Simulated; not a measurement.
# The crystal structure of CuI

CuI in the hexagonal space group P6₃mc, a = 4.214 Å and c = 6.956 Å. The picture shows the structure after relaxing cell and atoms with r²SCAN with rVV10 dispersion.

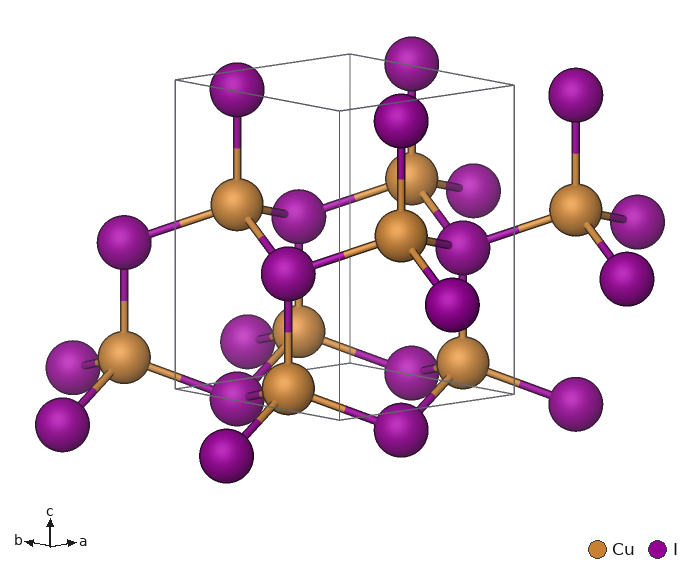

The frame is the conventional cell. Atoms beyond the cell are drawn where they complete the neighbours of those inside.

Each Cu has four I neighbours, 2.58–2.59 Å away, at the corners of a tetrahedron. The CuI₄ tetrahedra share corners with one another. Each I is bound to four Cu. Taken together, the bonds run through the whole crystal in three dimensions.

With 2 formula units in a cell of 107.0 Å³ the density is 5.91 g/cm³. This is not the usual form of CuI, which has the space group F4̄3m.

The run (cell relaxation, r2SCAN+rVV10, CuI, 4 atoms, k-mesh 6×6×4, cutoff 500 eV) took 34 s on 4 threads of Arm Neoverse V2, shared host.
